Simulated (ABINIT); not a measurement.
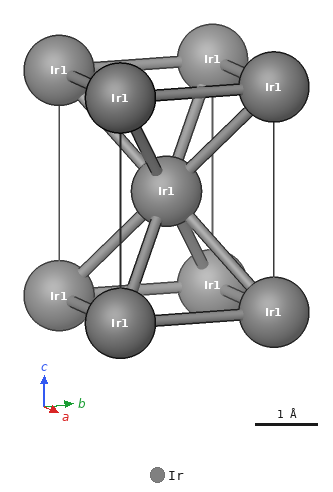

The structure (ball-and-stick view of the cell 2 times as large as that of the calculation, set on its symmetry axes, seen slightly off an axis; atoms are numbered from 1 in the order of the input). An atom can appear more than once, as a periodic image. Near neighbours in the periodic cell (some may lie outside the picture): Ir has 12 Ir at 2.68 to 2.71 Å.

## Single-point calculation, with input and output: Ir

Ir (1 atom in the cell), computed with Kohn-Sham DFT of a periodic cell, PBE, JTH PAW PBE v2.0, no spin polarisation (ABINIT 10.8.3).

The structure derives from an entry of the Crystallography Open Database. The geometry was changed: uniaxial strain of -2 %.

The input:
```
# Pseudopotentials
pp_dirpath "./"
pseudos "Ir.GGA_PBE-JTH.xml"

# Structure
acell 3*1.0
rprim
     0.0000000000     3.6199593643     3.5475601770
     3.6199593643     0.0000000000     3.5475601770
     3.6199593643     3.6199593643     0.0000000000
ntypat 1
znucl 77
natom 1
typat 1
xcart
     0.0000000000     0.0000000000     0.0000000000
chkprim 0
chksymtnons 0
tolsym 1.0e-6

# Plane-wave basis
ecut 16.0
pawecutdg 32.0
pawxcdev 0

# k points
kptopt 1
ngkpt 12 12 12
nshiftk 1
shiftk 0.0 0.0 0.0

# Exchange and correlation
ixc 11

# Bands and occupations
nband 12
occopt 3
tsmear 0.00183747

# SCF cycle
nstep 100
tolvrs 1.0e-9

# Output
iomode 3
prtwf 0
prtden 0
prteig 0
prtebands 0
```

Run on 1 thread of Arm Neoverse V1, 24 GiB of memory available, shared host.

Run as:
```bash
abinit run.abi > log 2>&1
```

The program's output:
```
.Version 10.8.3 of ABINIT
 Symmetries : space group I4/m m m (#139); Bravais tI (body-center tetrag.)
================================================================================
 Values of the parameters that define the memory need of the present run
     intxc =       0    ionmov =       0      iscf =      17    lmnmax =      18
     lnmax =       6     mgfft =      20  mpssoang =       3    mqgrid =    3001
     natom =       1  nloc_mem =       2    nspden =       1   nspinor =       1
    nsppol =       1      nsym =      16    n1xccc =       1    ntypat =       1
    occopt =       3   xclevel =       2
       mpw =         298          nfft =        8000          nkpt =         163
 PAW method is used; the additional fine FFT grid is defined by:
   mgfftf=        30    nfftf =     27000
================================================================================
================================================================================

--------------------------------------------------------------------------------
------------- Echo of variables that govern the present computation ------------
--------------------------------------------------------------------------------
 -outvars: echo values of preprocessed input variables --------
            acell      1.0000000000E+00  1.0000000000E+00  1.0000000000E+00 Bohr
              amu      1.92220000E+02
          chkprim           0
      chksymtnons           0
             ecut      1.60000000E+01 Hartree
                       outvar_i_n : Printing only first  50 k-points.
              ixc          11
                       outvar_i_n : Printing only first  50 k-points.
         kptrlatt       12    0    0      0   12    0      0    0   12
          kptrlen      6.08215226E+01
            natom           1
            nband          12
            ngfft          20      20      20
          ngfftdg          30      30      30
             nkpt         163
            nstep         100
             nsym          16
           ntypat           1
                       prtocc : prtvol=0, do not print more k-points.
           occopt           3
        pawecutdg      3.20000000E+01 Hartree
         pawxcdev           0
           prtden           0
        prtebands           0
           prteig           0
            prtwf           0
            rprim      0.0000000000E+00  3.6199593643E+00  3.5475601770E+00
                       3.6199593643E+00  0.0000000000E+00  3.5475601770E+00
                       3.6199593643E+00  3.6199593643E+00  0.0000000000E+00
          spgroup         139
           tolsym      1.00000000E-06
           tolvrs      1.00000000E-09
           tsmear      1.83747000E-03 Hartree
            typat      1
           useylm           1
                       outvars : Printing only first  50 k-points.
            znucl       77.00000

================================================================================

 chkinp: Checking input parameters for consistency.

================================================================================
== DATASET  1 ==================================================================

--- !DatasetInfo
iteration_state: {dtset: 1, }
dimensions: {natom: 1, nkpt: 163, mband: 12, nsppol: 1, nspinor: 1, nspden: 1, mpw: 298, }
cutoff_energies: {ecut:  16.0, pawecutdg:  32.0, }
electrons: {nelect:   1.50000000E+01, charge:   0.00000000E+00, occopt:   3.00000000E+00, tsmear:   1.83747000E-03, }
meta: {optdriver: 0, ionmov: 0, optcell: 0, iscf: 17, paral_kgb: 0, }
...

 Exchange-correlation functional for the present dataset will be:
  GGA: Perdew-Burke-Ernzerhof functional - ixc=11
  J.P.Perdew, K.Burke, M.Ernzerhof, PRL 77, 3865 (1996)

 Real(R)+Recip(G) space primitive vectors, cartesian coordinates (Bohr,Bohr^-1):
 R(1)=  0.0000000  3.6199594  3.5475602  G(1)= -0.1381231  0.1381231  0.1409419
 R(2)=  3.6199594  0.0000000  3.5475602  G(2)=  0.1381231 -0.1381231  0.1409419
 R(3)=  3.6199594  3.6199594  0.0000000  G(3)=  0.1381231  0.1381231 -0.1409419
 Unit cell volume ucvol=  9.2975208E+01 bohr^3
 Angles (23,13,12)=  5.96670052E+01  5.96670052E+01  6.06659896E+01 degrees

 Coarse grid specifications (used for wave-functions):

 getcut: wavevector=  0.0000  0.0000  0.0000  ngfft=  20  20  20
         ecut(hartree)=     16.000   => boxcut(ratio)=   2.16963

 Fine grid specifications (used for densities):

 getcut: wavevector=  0.0000  0.0000  0.0000  ngfft=  30  30  30
         ecut(hartree)=     32.000   => boxcut(ratio)=   2.30390

 getcut : COMMENT -
  Note that boxcut > 2.2 ; recall that boxcut=Gcut(box)/Gcut(sphere) = 2
  is sufficient for exact treatment of convolution.
  Such a large boxcut is a waste : you could raise ecut
  e.g. ecut=   42.463776 Hartrees makes boxcut=2

--- Pseudopotential description ------------------------------------------------
- pspini: atom type   1  psp file is ./Ir.GGA_PBE-JTH.xml
 Pseudopotential format is: paw10
 basis_size (lnmax)=  6 (lmn_size= 18), orbitals=   0   0   1   1   2   2
 Spheres core radius: rc_sph= 2.51065676
 Shapefunction is SIN type: shapef(r)=[sin(pi*r/rshp)/(pi*r/rshp)]**2
 Radius for shape functions =  2.20407242
 Compensation charge density is not taken into account in XC energy/potential

   5.25859805E+02                                ecore*ucvol(ha*bohr**3)
--------------------------------------------------------------------------------

================================================================================

--- !BeginCycle
iteration_state: {dtset: 1, }
solver: {iscf: 17, nstep: 100, nline: 4, wfoptalg: 10, }
tolerances: {tolvrs: 1.00E-09, }
...

     iter   Etot(hartree)      deltaE(h)  residm     nres2
 ETOT  1  -75.825463741171    -7.583E+01 3.175E+01 3.363E+00
 ETOT  2  -77.067411423666    -1.242E+00 2.436E-01 5.922E+00
 ETOT  3  -77.051661770226     1.575E-02 9.067E-02 1.802E+00
 ETOT  4  -77.046594880766     5.067E-03 4.098E-02 8.176E-02
 ETOT  5  -77.046718796970    -1.239E-04 7.430E-03 5.310E-04
 ETOT  6  -77.046731037928    -1.224E-05 1.412E-03 8.833E-05
 ETOT  7  -77.046731637444    -5.995E-07 7.326E-04 3.103E-05
 ETOT  8  -77.046731554893     8.255E-08 5.079E-04 4.784E-07
 ETOT  9  -77.046731555709    -8.160E-10 5.434E-04 4.831E-08
 ETOT 10  -77.046731555663     4.600E-11 8.779E-04 7.065E-09
 ETOT 11  -77.046731555677    -1.432E-11 2.513E-04 7.846E-10

 At SCF step   11       nres2   =  7.85E-10 < tolvrs=  1.00E-09 =>converged.

 Cartesian components of stress tensor (hartree/bohr^3)
  sigma(1 1)= -5.69627079E-04  sigma(3 2)=  0.00000000E+00
  sigma(2 2)= -5.69627079E-04  sigma(3 1)=  0.00000000E+00
  sigma(3 3)= -8.65015280E-04  sigma(2 1)=  0.00000000E+00

--- !ResultsGS
iteration_state: {dtset: 1, }
comment   : Summary of ground state results
lattice_vectors:
- [  0.0000000,   3.6199594,   3.5475602, ]
- [  3.6199594,   0.0000000,   3.5475602, ]
- [  3.6199594,   3.6199594,   0.0000000, ]
lattice_lengths: [   5.06846,    5.06846,    5.11940, ]
lattice_angles: [ 59.667,  59.667,  60.666, ] # degrees, (23, 13, 12)
lattice_volume:   9.2975208E+01
convergence: {deltae: -1.432E-11, res2:  7.846E-10, residm:  2.513E-04, diffor: null, }
etotal    :  -7.70467316E+01
entropy   :   0.00000000E+00
fermie    :   5.83416504E-01
cartesian_stress_tensor: # hartree/bohr^3
- [ -5.69627079E-04,   0.00000000E+00,   0.00000000E+00, ]
- [  0.00000000E+00,  -5.69627079E-04,   0.00000000E+00, ]
- [  0.00000000E+00,   0.00000000E+00,  -8.65015280E-04, ]
pressure_GPa:   1.9656E+01
xred      :
- [  0.0000E+00,   0.0000E+00,   0.0000E+00, Ir]
cartesian_forces: # hartree/bohr
- [ -0.00000000E+00,  -0.00000000E+00,  -0.00000000E+00, ]
force_length_stats: {min:   0.00000000E+00, max:   0.00000000E+00, mean:   0.00000000E+00, }
...

 Integrated electronic density in atomic spheres:
 ------------------------------------------------
 Atom  Sphere_radius  Integrated_density
    1        2.51066         13.69262816

================================================================================

 ----iterations are completed or convergence reached----

 Mean square residual over all n,k,spin=   43.058E-08; max=  25.127E-05
 reduced coordinates (array xred) for    1 atoms
       0.000000000000      0.000000000000      0.000000000000
 rms dE/dt=  0.0000E+00; max dE/dt=  0.0000E+00; dE/dt below (all hartree)
    1       0.000000000000      0.000000000000      0.000000000000

 cartesian coordinates (angstrom) at end:
    1      0.00000000000000     0.00000000000000     0.00000000000000

 cartesian forces (hartree/bohr) at end:
    1     -0.00000000000000    -0.00000000000000    -0.00000000000000
 frms,max,avg= 0.0000000E+00 0.0000000E+00   0.000E+00  0.000E+00  0.000E+00 h/b

 cartesian forces (eV/Angstrom) at end:
    1     -0.00000000000000    -0.00000000000000    -0.00000000000000
 frms,max,avg= 0.0000000E+00 0.0000000E+00   0.000E+00  0.000E+00  0.000E+00 e/A
 length scales=  1.000000000000  1.000000000000  1.000000000000 bohr
              =  0.529177210544  0.529177210544  0.529177210544 angstroms
 Fermi (or HOMO) energy (hartree) =   0.58342   Average Vxc (hartree)=  -0.49161
 Eigenvalues (hartree) for nkpt= 163  k points:
 kpt#   1, nband= 12, wtk=  0.00058, kpt=  0.0000  0.0000  0.0000 (reduced coord)
  -1.23573   -1.23573   -1.23484    0.16218    0.43045    0.43045    0.44018    0.52988
   0.54319    0.77613    1.08203    1.28338
      occupation numbers for kpt#   1
   2.00000    2.00000    2.00000    2.00000    2.00000    2.00000    2.00000    2.00000
   2.00000    0.00000    0.00000    0.00000
 prteigrs : prtvol=0 or 1, do not print more k-points.

--- !EnergyTerms
iteration_state     : {dtset: 1, }
comment             : Components of total free energy in Hartree
kinetic             :  9.64924047585418E+00
hartree             :  7.96104449395170E+00
xc                  : -3.63632914415880E+00
Ewald energy        : -7.17244697507371E+01
psp_core            :  5.65591427925439E+00
local_psp           : -3.23926978022161E+01
PAW spherical_terms :  7.44072719276319E+00
internal            : -7.70465702552885E+01
'-kT*entropy'       : -1.67394537753195E-04
total_energy        : -7.70467376498263E+01
total_energy_eV     : -2.09654853718219E+03
...

--- !EnergyTermsDC
iteration_state     : {dtset: 1, }
comment             : '"Double-counting" decomposition of free energy'
band_energy         : -3.69287517878075E+00
Ewald energy        : -7.17244697507371E+01
psp_core            :  5.65591427925439E+00
xc_dc               : -7.14107589504386E+00
PAW spherical_terms : -1.44057615832100E-01
internal            : -7.70465641611394E+01
'-kT*entropy'       : -1.67394537753195E-04
total_energy_dc     : -7.70467315556771E+01
total_energy_dc_eV  : -2.09654837135194E+03
...

--- !EnergyTermsWithPAWCore
iteration_state     : {dtset: 1, }
comment             : 'Components of total free energy, including PAW core contributions'
Total energy        : -1.78278884840687E+04
Total energy DC     : -1.78278884779746E+04
Total energy (eV)   : -4.85121559490270E+05
Total energy DC (eV): -4.85121559324440E+05
...

 Cartesian components of stress tensor (hartree/bohr^3)
  sigma(1 1)= -5.69627079E-04  sigma(3 2)=  0.00000000E+00
  sigma(2 2)= -5.69627079E-04  sigma(3 1)=  0.00000000E+00
  sigma(3 3)= -8.65015280E-04  sigma(2 1)=  0.00000000E+00

-Cartesian components of stress tensor (GPa)         [Pressure=  1.9656E+01 GPa]
- sigma(1 1)= -1.67590073E+01  sigma(3 2)=  0.00000000E+00
- sigma(2 2)= -1.67590073E+01  sigma(3 1)=  0.00000000E+00
- sigma(3 3)= -2.54496282E+01  sigma(2 1)=  0.00000000E+00

== END DATASET(S) ==============================================================
================================================================================

 -outvars: echo values of variables after computation  --------
            acell      1.0000000000E+00  1.0000000000E+00  1.0000000000E+00 Bohr
           etotal     -7.7046731556E+01
            fcart     -0.0000000000E+00 -0.0000000000E+00 -0.0000000000E+00
            rprim      0.0000000000E+00  3.6199593643E+00  3.5475601770E+00
                       3.6199593643E+00  0.0000000000E+00  3.5475601770E+00
                       3.6199593643E+00  3.6199593643E+00  0.0000000000E+00
           strten     -5.6962707852E-04 -5.6962707852E-04 -8.6501528046E-04
                       0.0000000000E+00  0.0000000000E+00  0.0000000000E+00
 Calculation completed.
```

Results in brief:

| quantity | value |
| --- | --- |
| outcome | converged |
| space group (tolerance 0.01 Å) | I4/mmm (139) |
| electrons treated | 15 |
| free energy | −2096.5484 eV |
| Fermi energy | 15.876 eV |
| gap on the k-point mesh | none (metallic) |
| pressure | 19.66 GPa |
| largest force (length of the vector) | under 0.001 eV/Å |
| wall time | 17 s |
| peak memory | 0.1 GiB |

Remarks:

Spin–orbit coupling is left out, which matters for Ir. The cell is under a pressure of 19.7 GPa at this level, so it is not at its equilibrium volume.
